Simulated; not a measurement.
# Atomic motion in the optical modes of K₂Se

K₂Se, cubic, space group Fm3̄m (No. 225), with a = 7.451 Å. Drawn is one of the zone-centre modes. The arrows give direction and relative size of each atom's displacement. Modes computed with LDA by linear response (a plane-wave cutoff of 1061 eV and 6 × 6 × 6 k-points).

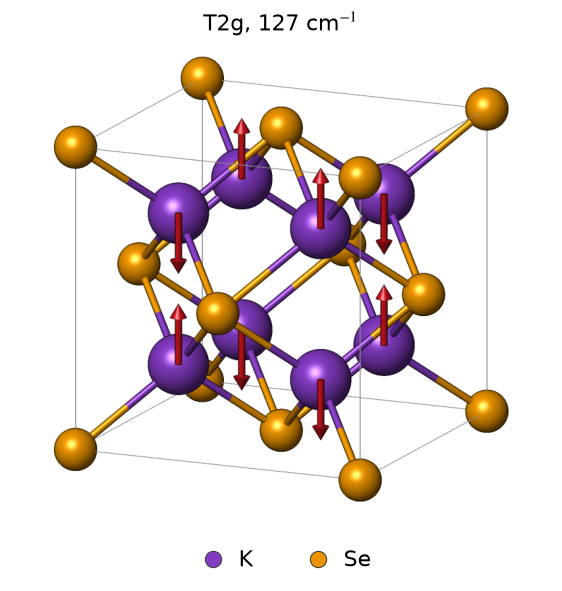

The T2g mode at 127 cm⁻¹ is threefold, so the motion can also point elsewhere; in it only K atoms move. It is seen in Raman scattering.

Run time: 2.4 min on 8 threads of Arm Neoverse V1, shared host (DFPT phonons and Raman tensors, LDA, K2Se, 3 atoms, k-mesh 6×6×6, cutoff 1061.2 eV).
